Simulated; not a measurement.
## Where V_O puts its levels in the gap of SnO2 (P4_2/mnm)

Wanted: the transition levels of a vacancy in SnO2 (P4_2/mnm), from a cell of 36 host atoms with 1 O taken out.

Method: place-levels on r2SCAN runs: charge-transition levels and formation energies with image-charge correction and potential alignment at the atomic sites; PAW set soft_1.

The experiments to compare with:

For SnO2, rutile (undoped SnO2, value from earlier experiment), “Tunable Transparent Conductors Based on SnO2: Theoretical and Experimental Studies of Codoping” (2024, pmc:11656248) quotes earlier work: band gap (band gap of undoped SnO2, quoted experimental value) about 3.6 eV [Literature value quoted in passing in the theory part as a benchmark; sample form …].

## (1) Starting point

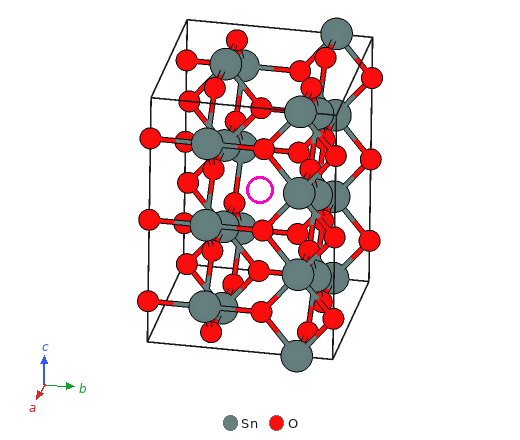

The starting structure, seen slightly off an axis (tin teal, oxygen red). A ring marks the centre wherever it is empty. Some periodic images of atoms are drawn too.

The cell holds 35 atoms: 12 Sn and 23 O. Cell: a = 6.728 Å, b = 6.728 Å, c = 9.602 Å, α = 90.0°, β = 90.0°, γ = 90.0°. It derives from SnO2 (space group P4_2/mnm). Nearest the centre at fractional (0.500, 0.694, 0.500): Sn14 at 2.06 Å, Sn27 at 2.07 Å, Sn16 at 2.07 Å, O18 at 2.61 Å, O33 at 2.92 Å, O22 at 2.92 Å, O21 at 2.92 Å, O34 at 2.92 Å.

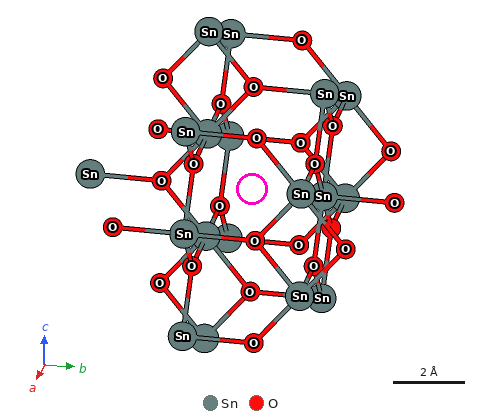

The atoms within 5 Å of the centre. A ring marks the centre wherever it is empty.

As a file:

```xyz
35
Lattice="4.7578 4.7578 0.0000 -4.7578 4.7578 0.0000 0.0000 0.0000 9.6020" Properties=species:S:1:pos:R:3 pbc="T T T"
Sn   -2.3789    2.3789    1.6003
Sn    2.3789    2.3789    1.6003
Sn    0.0000    0.0000    0.0000
Sn    0.0000    4.7578    0.0000
O    -3.8345    3.8345    1.6003
O     0.9233    3.8345    1.6003
O    -0.9233    0.9233    1.6003
O    -0.9233    5.6810    1.6003
O     1.4556    1.4556    0.0000
O     1.4556    6.2134    0.0000
O    -1.4556    3.3022    0.0000
O     3.3022    3.3022    0.0000
Sn   -2.3789    2.3789    4.8010
Sn    2.3789    2.3789    4.8010
Sn    0.0000    0.0000    3.2007
Sn    0.0000    4.7578    3.2007
O    -3.8345    3.8345    4.8010
O     0.9233    3.8345    4.8010
O    -0.9233    0.9233    4.8010
O     1.4556    1.4556    3.2007
O     1.4556    6.2134    3.2007
O    -1.4556    3.3022    3.2007
O     3.3022    3.3022    3.2007
Sn   -2.3789    2.3789    8.0017
Sn    2.3789    2.3789    8.0017
Sn    0.0000    0.0000    6.4014
Sn    0.0000    4.7578    6.4014
O    -3.8345    3.8345    8.0017
O     0.9233    3.8345    8.0017
O    -0.9233    0.9233    8.0017
O    -0.9233    5.6810    8.0017
O     1.4556    1.4556    6.4014
O     1.4556    6.2134    6.4014
O    -1.4556    3.3022    6.4014
O     3.3022    3.3022    6.4014
```

Known beforehand: the electronic dielectric constant, (4.60, 4.60, 4.91), and the static one, (13.48, 13.48, 10.42), from a response run on this crystal (DFPT, PBEsol) at that run's own cell.

The cell's shortest repeat is 6.7 Å.

## (2) The runs of each charge state

A transition level is the Fermi level at which two charge states cost the same, so each charge needs its own total energy, at its own relaxed structure.

Each atom starts 0.05 Å or so off its site in a random direction: a symmetric start keeps its symmetry, and would miss off-centre moves and Jahn–Teller distortions. Forces are taken at one point at (¼, ¼, ¼). The cell holds 1 electron more than the neutral one, with a uniform background that keeps it neutral on the whole. The electron count is odd, so at least one spin is unpaired; this run locks the moment at 1 μB.

The sampling was tested on the host first: at the k-points planned (1x1x1 shifted 0.25 0.25 0.25) its energy lies 0.000 eV an atom from the dense-mesh value, under the bound of 0.02 eV set for this test; that bounds the host's error, not the defect's.

One of the inputs; charge, spin and start change from state to state.

File qm1_M1.relax/input.yaml:

```yaml
crystal:
  lattice:
    - [4.75775154, 4.75775154, 0.0]
    - [-4.75775154, 4.75775154, 0.0]
    - [0.0, 0.0, 3.20068146]
  atoms:
    - { symbol: Sn, position: [0.0, 0.5, 0.5] }
    - { symbol: Sn, position: [0.5, 0.0, 0.5] }
    - { symbol: Sn, position: [0.0, 0.0, 0.0] }
    - { symbol: Sn, position: [0.5, 0.5, 0.0] }
    - { symbol: O, position: [0.0, 0.80594277, 0.5] }
    - { symbol: O, position: [0.5, 0.30594277, 0.5] }
    - { symbol: O, position: [0.0, 0.19405723, 0.5] }
    - { symbol: O, position: [0.5, 0.69405723, 0.5] }
    - { symbol: O, position: [0.30594277, 0.0, 0.0] }
    - { symbol: O, position: [0.80594277, 0.5, 0.0] }
    - { symbol: O, position: [0.19405723, 0.5, 0.0] }
    - { symbol: O, position: [0.69405723, 0.0, 0.0] }
  supercell: [1, 1, 3]
  defects: [{ vacancy: 19 }]
total_charge: -1
basis:
  ecutwfc: 500
  xc_grid: 2
hamiltonian:
  xc: r2scan
  pseudopotentials: { kind: paw, paw: { folder: soft_1 } }
kpoints:
  mp_grid: { grid: [1, 1, 1], shift: [0.25, 0.25, 0.25] }
magnetization:
  spin_polarized: true
  initial_magnetization: 1
  spin_locking: { lock_magnetization: hard }
scf:
  occupations: { method: fixed }
  max_iter: 100
output:
  forces: true
  charged_corrections: { epsilon: [4.6, 4.6, 4.91], static_epsilon: [13.48, 13.48, 10.42] }
relax:
  f_tol: 0.02
  max_steps: 80
  random_displacement: { amplitude: 0.05, seed: 938 }
checkpoint:
  write: "../qm1_M1.relax.run"
  compress: false
  write_wavefunctions: true
  write_every: 100000
```

Launch:

```console
> dft run input.yaml --threads 4 --pin off --max-ram 7536MiB --backend cpu --events-out ev --progress --plain --runs-dir out
```

Defect states can disperse in a cell of this size, so the energy is taken again at a 2×2×2 shifted mesh, on the relaxed structure.

The run of this state that the levels use, under r2SCAN:

File qm1_M1.point/input.yaml:

```yaml
crystal:
  checkpoint: "../qm1_M1.relax.run"
  host: checkpoint
total_charge: -1
basis:
  ecutwfc: 500
  xc_grid: 2
hamiltonian:
  xc: r2scan
  pseudopotentials: { kind: paw, paw: { folder: soft_1 } }
kpoints:
  mp_grid: { grid: [2, 2, 2], shift: [0.5, 0.5, 0.5] }
magnetization:
  spin_polarized: true
  initial_magnetization: 1
  spin_locking: { lock_magnetization: hard }
scf:
  occupations: { method: fermi_dirac, width: 0.01 }
  max_iter: 100
output:
  forces: true
  eigenvalues: true
  charged_corrections:
    epsilon: [4.6, 4.6, 4.91]
    static_epsilon: [13.48, 13.48, 10.42]
    defect_position: [0.5, 0.694057, 0.5]
  eigenstates: { localisation: true }
  populations: true
  efg: {}
  band_densities: [{ bands: [v1, v1] }, { bands: [c1, c1] }]
  write_density: true
  write_potential: true
  volumetric_format: npy
checkpoint:
  read: "../qm1_M1.relax.run"
  write: "../qm1_M1.point.run"
  compress: false
  write_wavefunctions: false
  write_every: 100000
```

Relaxations under r2SCAN at one point at (¼, ¼, ¼); times on 4 threads of Arm Neoverse V2, shared host:

```
charge  moment (μB)  occupations    outcome  steps  largest displacement against the far atoms (Å)     time
    −1            1        fixed  converged      8                                            0.21  1.9 min
     0            0        fixed  converged      5                                            0.06     31 s
    +1            1        fixed  converged      6                                            0.12     79 s
    +2            0        fixed  converged      6                                            0.28     36 s
```

Single points under r2SCAN at a 2×2×2 shifted mesh; times on 4 threads of Arm Neoverse V2, shared host:

| charge | moment (μB) | occupations | outcome | time |
| --- | --- | --- | --- | --- |
| −1 | 1 | fermi-dirac | converged | 80 s |
| 0 | 0 | fermi-dirac | converged | 25 s |
| +1 | 1 | fermi-dirac | converged | 65 s |
| +2 | 0 | fermi-dirac | converged | 29 s |

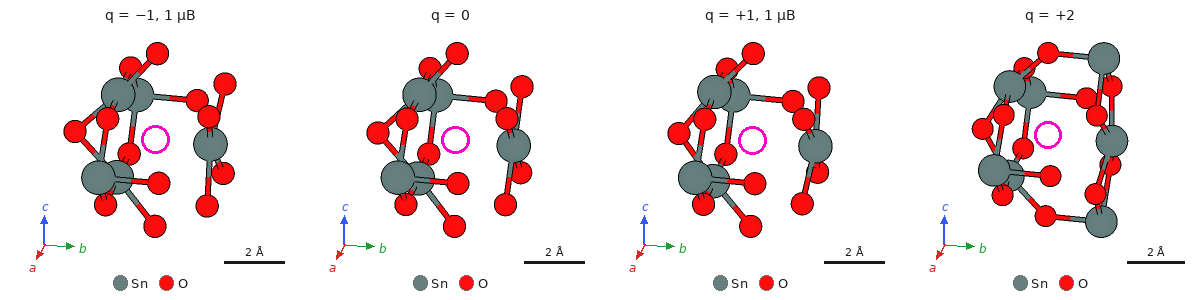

The structures near the centre after relaxation with r2SCAN, by charge. A ring marks the centre wherever it is empty.

Distances (Å) from the ideal centre to the nearest atoms after relaxation with r2SCAN:

```csv
charge,moment (μB),1.,2.,3.,4.,5.,6.
−1,1,Sn 1.87,Sn 2.01,Sn 2.02,O 2.76,O 2.90,O 2.90
0,0,Sn 2.00,Sn 2.00,Sn 2.01,O 2.66,O 2.88,O 2.88
+1,1,Sn 2.12,Sn 2.12,Sn 2.18,O 2.52,O 2.85,O 2.86
+2,0,Sn 2.25,Sn 2.25,Sn 2.33,O 2.36,O 2.82,O 2.83
```

## (3) place-levels, r2SCAN

A charged cell interacts with its images and the background, and its potential has another zero than the host's. place-levels removes the first by a point-charge model, screened by the static dielectric constant since the ions have relaxed around the charge, and the second by comparing potentials at atoms far from the defect.

The host is a run of the defect-free crystal in the same cutoffs, grids and k-points, so that basis and sampling errors cancel in part in the differences. Its band edges come from a run of the primitive cell that searches the zone for them. The host is run in a cell of 12 atoms on a matching mesh. Chemical potentials are energies per atom of O (O2 molecule), run with the same functional and cutoff.

File levels.point.yaml:

```yaml
host:
  run: host.point.run
  levels_from: { run: edges.point.run }
states: [qm1_M1.point.run, q0.point.run, qp1_M1.point.run, qp2.point.run]
geometry_from:
  qm1_M1.point.run: qm1_M1.relax.run
  q0.point.run: q0.relax.run
  qp1_M1.point.run: qp1_M1.relax.run
  qp2.point.run: qp2.relax.run
  host.point.run: host.relax.run
chemical_potentials:
  O:
    energy: -565.989614
    dataset: <sha256 of the dataset>
epsilon: [4.6, 4.6, 4.91]
static_epsilon: [13.48, 13.48, 10.42]
vertical:
  - { from: qm1_M1.point.run, to: qm1_M1.point_neutral.run }
  - { from: qp1_M1.point.run, to: qp1_M1.point_neutral.run }
  - { from: qp2.point.run, to: qp2.point_neutral.run }
```

Launch:

```console
> dft place-levels levels.point.yaml -- --threads 4 --pin off --max-ram 7536MiB
```

Numbers of over 12 decimals in the logs are rounded to 6 here.

The log of the run:

```text
[... repeated set-up lines and file paths are left out, and long positions are rounded to six places ...]
(+2/+1) 1.073 eV above the valence edge, 0.722 eV under the conduction edge
(+1/0) 1.430 eV above the valence edge, 0.365 eV under the conduction edge
(0/-1) 2.015 eV above the valence edge (+3.462 eV without the band-filling correction), in the conduction band
formation energy of charge +2: +2.112 eV with the Fermi level at the valence edge
formation energy of charge +1: +3.185 eV with the Fermi level at the valence edge
formation energy of charge 0: +4.615 eV with the Fermi level at the valence edge
formation energy of charge -1: +6.630 eV with the Fermi level at the valence edge
vertical -1 to 0: no energy, since no alignment is typed
  the change from vertical[0].from (qm1_M1.point.run) to vertical[0].to (qm1_M1.point_neutral.run): by its potential at epsilon [4.6, 4.6, 4.91] it stands at 0.500 0.852 0.490, with an rms radius of about 2.8 Å (1.2 2.0 1.7 Å across the planes of the cell's [...]
vertical +1 to 0: no energy, since no alignment is typed
  the change from vertical[1].from (qp1_M1.point.run) to vertical[1].to (qp1_M1.point_neutral.run): by its potential at epsilon [4.6, 4.6, 4.91] it stands at 0.499 0.655 0.500, with an rms radius of about 2.6 Å (1.2 1.5 1.7 Å across the planes of the cell's [...]
vertical +2 to 0: no energy, since no alignment is typed
  the change from vertical[2].from (qp2.point.run) to vertical[2].to (qp2.point_neutral.run): by its potential at epsilon [4.6, 4.6, 4.91] it stands at 0.497 0.644 0.501, with an rms radius of about 2.9 Å (1.4 1.7 2.0 Å across the planes of the cell's [...]
  edges by r2scan of host.levels_from (edges.point.run), its mesh sampled to repeats of 28.55 Å (the valence edge +0.291 eV and the conduction edge -1.541 eV from those of the host's own run), gap 1.795 eV; the host is sampled to repeats of 19.03 Å
  the defect's cells are sampled to repeats of 19.03 Å, like sampling
  charge +2: -85565.1775 eV with its correction of +0.766 eV, at epsilon [13.48, 13.48, 10.42], aligned at sites: -0.0142 eV, mean over 21 atomic sites at or beyond 3.36 Å from the defect at [0.5000, 0.6941, 0.5000], with +0.170094 for the charge's moments [...]
  charge +1: -85555.1705 eV with its correction of +0.100 eV, at epsilon [13.48, 13.48, 10.42], aligned at sites: -0.0986 eV, mean over 21 atomic sites at or beyond 3.36 Å from the defect at [0.5000, 0.6941, 0.5000], with +0.069644 for the charge's moments [...]
  charge 0: +0.000 eV for its dipole among its images, +0.000 omitted
  charge -1: -85532.4104 eV with its correction of +0.345 eV, at epsilon [13.48, 13.48, 10.42], aligned at sites: -0.1467 eV, mean over 21 atomic sites at or beyond 3.36 Å from the defect at [0.5000, 0.6941, 0.5000], with -0.063478 for the charge's moments [...]
  of states[3] (qp2.point.run): it parts from the run at its places by a charge that spreads by about 1.7 Å along one vector (1.2 Å or more is wide), by its potential at epsilon [4.6, 4.6, 4.91], taken for that of held ions (one typed too small widens it), [...]
  of states[2] (qp1_M1.point.run): it parts from the run at its places by a charge that spreads by about 1.5 Å along one vector (1.2 Å or more is wide), by its potential at epsilon [4.6, 4.6, 4.91], taken for that of held ions (one typed too small widens it), [...]
  of states[1] (q0.point.run): its displacements don't fall off away from the defect: farther atoms stand 0.023 Å off the host's places. [...]
  of states[0] (qm1_M1.point.run): it parts from the run at its places by a charge that spreads by about 2 Å along one vector (1.2 Å or more is wide), by its potential at epsilon [4.6, 4.6, 4.91], taken for that of held ions (one typed too small widens it), [...]
  of vertical[0].from (qm1_M1.point.run): stability_check_not_made; [...]
  of vertical[1].from (qp1_M1.point.run): its displacements don't fall off away from the defect: farther atoms stand 0.024 Å off the host's places. [...]
  of vertical[1].to (qp1_M1.point_neutral.run): its displacements don't fall off away from the defect: farther atoms stand 0.024 Å off the host's places. [...]
  of vertical[2].from (qp2.point.run): its displacements don't fall off away from the defect: farther atoms stand 0.037 Å off the host's places. [...]
  of vertical[2].to (qp2.point_neutral.run): its displacements don't fall off away from the defect: farther atoms stand 0.037 Å off the host's places. [...]
```

Elapsed: 0.33 s, on 4 threads of Arm Neoverse V2, shared host.

Levels between the charges placed, in eV above the valence top:

```csv
,gap (eV),(+2/+1),(+1/0),(0/−1)
r2SCAN,1.80,1.07,1.43,2.02
```

Corrections by state:

| charge | moment (μB) | image terms and alignment (eV) | band filling (eV) | ε used | over the lowest of its charge, as the program ranks them, band filling apart (eV) |
| --- | --- | --- | --- | --- | --- |
| +2 | 0.0 | 0.766 | - | principal values (10.42, 13.48, 13.48) | 0.000 |
| +1 | 1.0 | 0.100 | - | principal values (10.42, 13.48, 13.48) | 0.000 |
| 0 | 0.0 | 0.000 | - | - | 0.000 |
| −1 | 1.0 | 0.345 | -1.447 | principal values (10.42, 13.48, 13.48) | 0.000 |

The charged structures listed were also run neutral, and place-levels reads from each pair, by the potential or the spins, how wide the charge is by which they differ; that can be the carrier of either run.

```csv
charge,rms radius (Å),spread where it is widest against the cell (Å),wide from (Å),reading
+2,2.9,1.69,1.17,wide
+1,2.6,1.53,1.17,wide
−1,2.8,1.98,1.17,wide
```

The neutral runs of these pairs need not share the spin of the lowest neutral state, and very wide values only mean spread over the cell.

From the program's caveats on the states, each cut to its opening words:

- charge +2: it parts from the run at its places by a charge that spreads by about 1.7 Å along one vector (1.2 Å or more is wide), by its potential at epsilon [4.6, 4.6, [...]
- charge +2: its alignment with the host at atomic sites is doubtful: the mean over the far sites moves by +0.0617 eV from their farther parts to their nearer, more than [...]
- charge +2: the far atoms show a dipole or second moment of the defect's charge, for which the correction takes or leaves out 0.34 eV: further moments aren't read, and the [...]
- charge +2: its displacements don't fall off away from the defect: farther atoms stand 0.037 Å off the host's places
- charge +1 (1 μB): it parts from the run at its places by a charge that spreads by about 1.5 Å along one vector (1.2 Å or more is wide), by its potential at epsilon [4.6, 4.6, [...]
- charge +1 (1 μB): the far atoms show a dipole or second moment of the defect's charge, for which the correction takes or leaves out 0.07 eV: further moments aren't read, and the [...]
- charge +1 (1 μB): its displacements don't fall off away from the defect: farther atoms stand 0.024 Å off the host's places
- charge +1 (1 μB), −1 (1 μB): flagged: stability check not made
- charge 0: its displacements don't fall off away from the defect: farther atoms stand 0.023 Å off the host's places
- charge −1 (1 μB): it parts from the run at its places by a charge that spreads by about 2 Å along one vector (1.2 Å or more is wide), by its potential at epsilon [4.6, 4.6, [...]
- charge −1 (1 μB): a band-filling correction moves a carrier to the host's band edge, which changes its energy by -1.447 eV
- charge −1 (1 μB): the far atoms show a dipole or second moment of the defect's charge, for which the correction takes or leaves out 0.063 eV: further moments aren't read, and [...]

The host's formation energy from the elements is -1.867 eV per atom; it sets how far the chemical potentials can move.

[end of part 1 of 2]

[Logs are printed without paths, hosts, clocks, repeated set-up lines and the standing remarks that a program may print on its own settings, such as how far it seeks lower states.]

[Hosts, paths, dates, database ids (printed as entryN), source tags and the programs' standing remarks are cut or masked in the printed files.]

[Where a table of states has a column of steps, it counts the stored structures, which are thinned; the runs took as many ionic steps or more.]

[A defect's name tells the site on which it was built; relaxed atoms can leave that site.]

[For some hosts the program warned that the k-mesh of the response run may be too coarse for force constants and the static dielectric constant; such warnings are not shown here.]
